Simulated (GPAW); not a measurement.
# K2S: convergence and level of theory in optics

How far do the settings move the optical read-outs of K2S?

Program: GPAW 26.7.0. Level of theory: DFT, revPBE, plane-wave PAW (GPAW data sets), scalar-relativistic, RPA, optical limit. Results are calculated unless marked as measured.

**1. The starting structure**

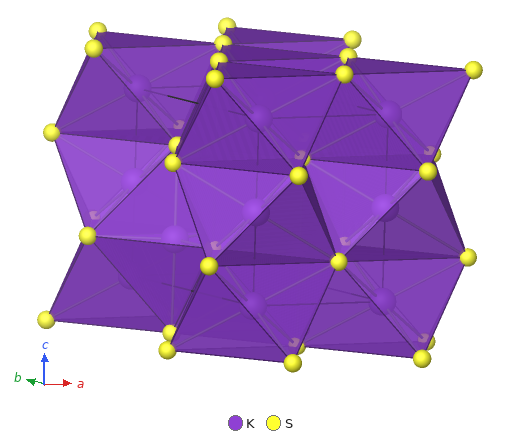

The cell as given, slightly off an axis (potassium purple, sulfur yellow). This picture shows the conventional cell, with its axes. Some periodic images of atoms are drawn too.

**2. Ground state**

First the ground state: is it a metal or has it a gap?

This step: DFT, revPBE, plane-wave PAW (GPAW data sets), scalar-relativistic, ground state (GPAW 26.7.0).

gs.py

```python
from ase import Atoms
from ase.dft.bandgap import bandgap
from gpaw import GPAW, PW, FermiDirac

atoms = Atoms(['K', 'K', 'K', 'K', 'S', 'S'],
              cell=[[2.54698000, -4.38580000, 0.00000000],
                    [2.54698000, 4.38580000, 0.00000000],
                    [0.00000000, 0.00000000, 6.52940000]],
              scaled_positions=[[0.00000000, 0.00000000, 0.50000000],
                                [0.00000000, 0.00000000, 0.00000000],
                                [0.65700000, 0.34300000, 0.75000000],
                                [0.34300000, 0.65700000, 0.25000000],
                                [0.34100000, 0.65900000, 0.75000000],
                                [0.65900000, 0.34100000, 0.25000000]],
              pbc=[True, True, True])
atoms.calc = GPAW(mode=PW(500), xc='revPBE', kpts={'size': (5, 5, 4), 'gamma': True},
                  occupations=FermiDirac(0.05), maxiter=150, txt='gs.txt')
print('energy (eV)', atoms.get_potential_energy())
print('Fermi level (eV)', atoms.calc.get_fermi_level())
print('valence electrons', atoms.calc.get_number_of_electrons())
print('gap (eV)', bandgap(atoms.calc, output=None)[0])
print('direct gap (eV)', bandgap(atoms.calc, direct=True, output=None)[0])
atoms.calc.write('gs.gpw')
```

On the command line:

```console
$ OMP_NUM_THREADS=1 python gs.py
```

Numbers of over 12 decimals in the logs are rounded to 6 here.

The log of the run:

```text
__  _  _
 | _ |_)|_||  |
 |__||  | ||/\| - 26.7.0

Versions:
  Python: 3.12.14
  ASE:    3.29.0
  Numpy:  2.5.5
  Scipy:  1.18.1
  Libxc:  7.0.0

Input parameters:
  mode=PW(ecut=500.0),
  kpts=MonkhorstPack(size=(5, 5, 4), gamma=True),
  maxiter=150,
  occupations=Occupations(name='fermi-dirac', width=0.05, fixmagmom=False),
  xc=XC(name='revPBE')

Diagonalizing LCAO Hamiltonian
Converting LCAO to pw mode

[...]
|         16 |        -6.223 |     2.000 |
|         17 |        -5.917 |     2.000 |
[...]
|         26 |         8.552 |     0.000 |
|         27 |        10.096 |     0.000 |

Gap: 2.997 eV
Transition (v -> c):
  (s=0, k=0, n=23, [0.00, 0.00, 0.00]) -> (s=0, k=0, n=24, [0.00, 0.00, 0.00])
No difference between direct/indirect transitions

--- standard output ---
energy (eV) -16.985556
Fermi level (eV) 5.306036
valence electrons 48.0
gap (eV) 2.996519
direct gap (eV) 2.996519
[key lines of the parts left out:]
Converged in 9 steps
Free energy:     -16.985556
dipole moment: (-37.181216, -0.000000, -23.829300)  # |e|*Ang
```

Run time: 1.9 min. Hardware: 1 thread of Arm Neoverse N1, shared host; peak memory 0.24 GiB.

Read-outs, printed or worked out from the files:

```
energy                 : -16.99 eV
Fermi energy           : 5.306 eV
gap on the k-mesh      : 2.997 eV
direct gap on the mesh : 2.997 eV
electrons              : 48
```

There is a gap, 3.00 eV on this mesh (points off the mesh can give less), so no carriers' term is needed.

**3. Bands for the response**

At the fixed density, many empty bands are solved on the mesh of the response, since the spectrum sums over them.

This step: DFT, revPBE, plane-wave PAW (GPAW data sets), scalar-relativistic, bands at fixed density (GPAW 26.7.0).

nscf.py

```python
from ase.dft.bandgap import bandgap
from gpaw import GPAW, FermiDirac

calc = GPAW('gs.gpw').fixed_density(kpts={'size': (6, 6, 4), 'gamma': True}, nbands=77, convergence={'bands': 71},
                                    occupations=FermiDirac(0.001), txt='nscf.txt')
print('gap (eV)', bandgap(calc, output=None)[0])
print('direct gap (eV)', bandgap(calc, direct=True, output=None)[0])
print('top band over the Fermi level (eV)', min(calc.get_eigenvalues(kpt=k)[70] for k in range(len(calc.get_ibz_k_points()))) - calc.get_fermi_level())
calc.write('full.gpw', mode='all')
```

On the command line:

```console
$ OMP_NUM_THREADS=1 python nscf.py
```

The log of the run:

```text
Diagonalizing LCAO Hamiltonian
Converting LCAO to pw mode
convergence criteria:
- Maximum integral of absolute [eigenst]ate change: 4e-08 eV^2 / valence electron
maximum number of iterations: 150

SCF iterations
|iter     |      energy | eigst |  dens |
|iter:   1||             | +3.47 |       |
|iter:   2||             | +2.29 |       |
|iter:   3||             | +1.38 |       |
[...]
|iter:  19||             | -6.76 |       |
|iter:  20||             | -7.10 |       |
|iter:  21||             | -7.42c|       |
SCF steps: 21
  __  _  _
 | _ |_)|_||  |
 |__||  | ||/\| - 26.7.0

Versions:
  Python: 3.12.14
  ASE:    3.29.0
  Numpy:  2.5.5
  Scipy:  1.18.1
  Libxc:  7.0.0

Input parameters:
  mode=PW(ecut=500.0),
  convergence={'bands': 71},
  gpts=array([27, 27, 35]),
  kpts=MonkhorstPack(size=(6, 6, 4), gamma=True),
  maxiter=150,
  nbands=77,
  occupations=Occupations(name='fermi-dirac', width=0.001, fixmagmom=False),
  parallel={},
  xc=XC(name='revPBE')

--- standard output ---
gap (eV) 2.996519
direct gap (eV) 2.996519
top band over the Fermi level (eV) 17.919995
```

Run time: 16 min. Hardware: 1 thread; peak memory 0.45 GiB.

**4. Dielectric function, RPA**

Transitions between filled and empty bands, summed over the zone, give the optical response, so mesh, band count and broadening shape it.

The induced potential is part of this response.

This step: DFT, revPBE, plane-wave PAW (GPAW data sets), scalar-relativistic, RPA, optical limit (GPAW 26.7.0).

df.py

```python
from gpaw.response.df import DielectricFunction

df = DielectricFunction('full.gpw', frequencies={'type': 'nonlinear', 'domega0': 0.03, 'omega2': 8},
                        ecut=30,
                        eta=0.2,
                        nbands=71,
                        txt='df.txt')
for direction in ['x', 'y', 'z']:
    df.get_dielectric_function(xc='RPA', direction=direction, filename=f'df_{direction}.csv')
```

On the command line:

```console
$ OMP_NUM_THREADS=1 python df.py
```

The log of the run:

```text
Using integrator: PointIntegrator
NonLinearFrequencyDescriptor(from 0.000 to 51.418 eV, 469 points)
Nonperiodic BCs:  [False False False]
Using integrator: PointIntegrator
NonLinearFrequencyDescriptor(from 0.000 to 51.418 eV, 469 points)
Nonperiodic BCs:  [False False False]

Calculating chi0 body with:
    Ground state adapter containing:
    Number of spins: 1
    Number of kpoints: 144
    Number of irreducible kpoints: 47
    Number of completely occupied states: 24
    Number of partially occupied states: 24

    Linear response parametrization:
    q_c: [0.0, 0.0, 0.0]
[...]
Calculating chi0 optical extensions with:
    Ground state adapter containing:
    Number of spins: 1
    Number of kpoints: 144
    Number of irreducible kpoints: 47
    Number of completely occupied states: 24
    Number of partially occupied states: 24

    Linear response parametrization:
    Number of frequency points: 469
    Planewave cutoff: 30.0
    Number of bands: 71
    Number of planewaves: 53
    Broadening (eta): 0.2
Integrating chi0 head and wings.

Symmetries of q_c:
    Direct symmetries (Uq -> q): 4
    Indirect symmetries (TUq -> q): 0
In total 4 allowed symmetries.

47 groups of equivalent kpoints. 67.361111% reduction.

Integral kind: spectral function wings
```

Wall time 2.2 min (1 thread); peak memory 0.3 GiB.

This step gave:

| Quantity | Value |
| --- | --- |
| electronic dielectric constant ε∞, mean over x, y and z (by symmetry where fewer were run) | 3.376 |

Sum at mesh points, not converged in k; values under the direct gap are tails of Lorentzian lines. Im ε against photon energy; read off at these points:

```tsv
photon energy (eV)	E ∥ x	E ∥ y	E ∥ z
0.0	0	0	0
1.0	0.0215	0.0225	0.0216
2.0	0.0536	0.0566	0.0563
3.0	0.135	0.150	0.251
4.0	0.761	0.936	0.653
5.0	2.70	2.80	2.43
5.6	3.79	3.88	4.52
5.8	4.04	3.97	4.13
6.0	3.94	3.91	4.35
6.2	3.98	4.01	4.34
7.0	3.75	3.77	3.08
8.0	2.74	2.92	2.19
9.0	2.08	2.03	2.19
10.0	1.26	1.24	1.38
11.0	1.11	1.32	0.796
12.0	0.837	1.09	0.598
13.0	0.870	0.968	0.592
14.0	0.606	0.654	0.706
15.0	0.868	0.864	0.669
16.0	0.795	0.797	0.823
17.0	1.11	1.18	0.848
```

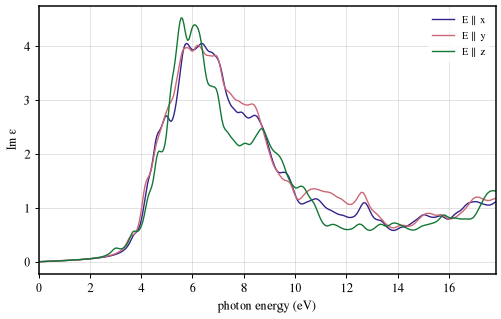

Im ε, plotted against photon energy.

The Im ε (E ∥ x) has its highest peak at 5.77 eV. 

**5. Long-range kernel, α = 0.2 with scissors of 1.5 eV**

A model kernel that shifts strength to the edge, as excitons do.

This step: DFT, revPBE, plane-wave PAW (GPAW data sets), scalar-relativistic, linear-response TDDFT with the long-range kernel, α = 0.2, optical limit (GPAW 26.7.0).

df.py

```python
from gpaw.response.df import DielectricFunction

df = DielectricFunction('full.gpw', frequencies={'type': 'nonlinear', 'domega0': 0.03, 'omega2': 8},
                        ecut=30,
                        eta=0.2,
                        nbands=71,
                        eshift=1.5,
                        txt='df.txt')
for direction in ['x']:
    df.get_dielectric_function(xc='LR0.2', direction=direction, filename=f'df_{direction}.csv')
```

On the command line:

```console
$ OMP_NUM_THREADS=1 python df.py
```

The log of the run:

```text
Using integrator: PointIntegrator
NonLinearFrequencyDescriptor(from 0.000 to 51.418 eV, 469 points)
Nonperiodic BCs:  [False False False]
Using integrator: PointIntegrator
NonLinearFrequencyDescriptor(from 0.000 to 51.418 eV, 469 points)
Nonperiodic BCs:  [False False False]

Calculating chi0 body with:
    Ground state adapter containing:
    Number of spins: 1
    Number of kpoints: 144
    Number of irreducible kpoints: 47
    Number of completely occupied states: 24
    Number of partially occupied states: 24

    Linear response parametrization:
    q_c: [0.0, 0.0, 0.0]
[...]
Calculating chi0 optical extensions with:
    Ground state adapter containing:
    Number of spins: 1
    Number of kpoints: 144
    Number of irreducible kpoints: 47
    Number of completely occupied states: 24
    Number of partially occupied states: 24

    Linear response parametrization:
    Number of frequency points: 469
    Planewave cutoff: 30.0
    Number of bands: 71
    Number of planewaves: 53
    Broadening (eta): 0.2
Integrating chi0 head and wings.

Symmetries of q_c:
    Direct symmetries (Uq -> q): 4
    Indirect symmetries (TUq -> q): 0
In total 4 allowed symmetries.

47 groups of equivalent kpoints. 67.361111% reduction.

Integral kind: spectral function wings
```

Wall time 2.1 min (1 thread); peak memory 0.31 GiB.

Read-outs, printed or worked out from the files:

| Quantity | Value |
| --- | --- |
| electronic dielectric constant ε∞ along x | 3.087 |

The runs together. Im ε against photon energy; read off at these points:

```tsv
photon energy (eV)	base run	long-range kernel, α = 0.2 with scissors of 1.5 eV
0.0	0	0
1.0	0.0215	0.0115
2.0	0.0536	0.0258
3.0	0.135	0.0486
4.0	0.761	0.0976
5.0	2.70	0.352
5.8	4.04	1.77
6.0	3.94	2.34
7.0	3.75	3.86
7.2	3.39	4.41
8.0	2.74	4.17
9.0	2.08	2.93
10.0	1.26	2.71
11.0	1.11	1.66
12.0	0.837	1.12
13.0	0.870	0.939
14.0	0.606	0.985
15.0	0.868	0.709
16.0	0.795	0.727
17.0	1.11	0.862
```

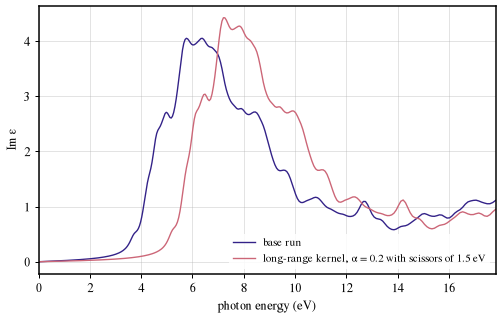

Im ε, plotted against photon energy.

ε∞ along x goes from 3.38 to 3.09, at about the same cost with the bands' step included (this step alone took 2.1 min, against 2.2 min). Kernel and scissors change together here, so their effects are mixed. The two runs hold different numbers of directions, so their times don't compare closely.

**6. Scissors of 1 eV**

A scissors shift moves all empty bands up rigidly, as a cheap stand-in for the quasiparticle correction.

This step: DFT, revPBE, plane-wave PAW (GPAW data sets), scalar-relativistic, RPA, optical limit (GPAW 26.7.0).

df.py

```python
from gpaw.response.df import DielectricFunction

df = DielectricFunction('full.gpw', frequencies={'type': 'nonlinear', 'domega0': 0.03, 'omega2': 8},
                        ecut=30,
                        eta=0.2,
                        nbands=71,
                        eshift=1,
                        txt='df.txt')
for direction in ['x']:
    df.get_dielectric_function(xc='RPA', direction=direction, filename=f'df_{direction}.csv')
```

On the command line:

```console
$ OMP_NUM_THREADS=1 python df.py
```

The log of the run:

```text
Using integrator: PointIntegrator
NonLinearFrequencyDescriptor(from 0.000 to 51.418 eV, 469 points)
Nonperiodic BCs:  [False False False]
Using integrator: PointIntegrator
NonLinearFrequencyDescriptor(from 0.000 to 51.418 eV, 469 points)
Nonperiodic BCs:  [False False False]

Calculating chi0 body with:
    Ground state adapter containing:
    Number of spins: 1
    Number of kpoints: 144
    Number of irreducible kpoints: 47
    Number of completely occupied states: 24
    Number of partially occupied states: 24

    Linear response parametrization:
    q_c: [0.0, 0.0, 0.0]
[...]
Calculating chi0 optical extensions with:
    Ground state adapter containing:
    Number of spins: 1
    Number of kpoints: 144
    Number of irreducible kpoints: 47
    Number of completely occupied states: 24
    Number of partially occupied states: 24

    Linear response parametrization:
    Number of frequency points: 469
    Planewave cutoff: 30.0
    Number of bands: 71
    Number of planewaves: 53
    Broadening (eta): 0.2
Integrating chi0 head and wings.

Symmetries of q_c:
    Direct symmetries (Uq -> q): 4
    Indirect symmetries (TUq -> q): 0
In total 4 allowed symmetries.

47 groups of equivalent kpoints. 67.361111% reduction.

Integral kind: spectral function wings
```

It took 2.2 min on 1 thread; peak memory 0.31 GiB.

Read-outs, printed or worked out from the files:

```
electronic dielectric constant ε∞ along x : 3.121
```

The runs together. Im ε against photon energy; read off at these points:

```tsv
photon energy (eV)	base run	scissors of 1 eV
0.0	0	0
2.0	0.0536	0.0303
4.0	0.761	0.140
6.0	3.94	2.71
7.4	3.01	4.07
8.0	2.74	3.78
10.0	1.26	2.12
12.0	0.837	1.13
14.0	0.606	0.888
16.0	0.795	0.883
```

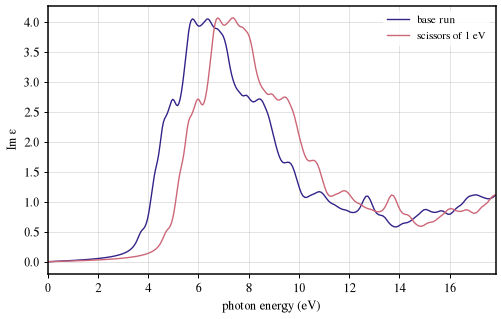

Im ε against photon energy.

ε∞ along x goes from 3.38 to 3.12, at about the same cost with the bands' step included (this step alone took 2.2 min, against 2.2 min). The two runs hold different numbers of directions, so their times don't compare closely.

[end of part 1 of 2]

[Machine, clock and banner lines and Python warnings are left out of the logs.]

[Logs are printed without paths, hosts, clocks, repeated set-up lines and the standing remarks that a program may print on its own settings, such as how far it seeks lower states.]

[Hosts, paths, dates, database ids (printed as entryN), source tags and the programs' standing remarks are cut or masked in the printed files.]
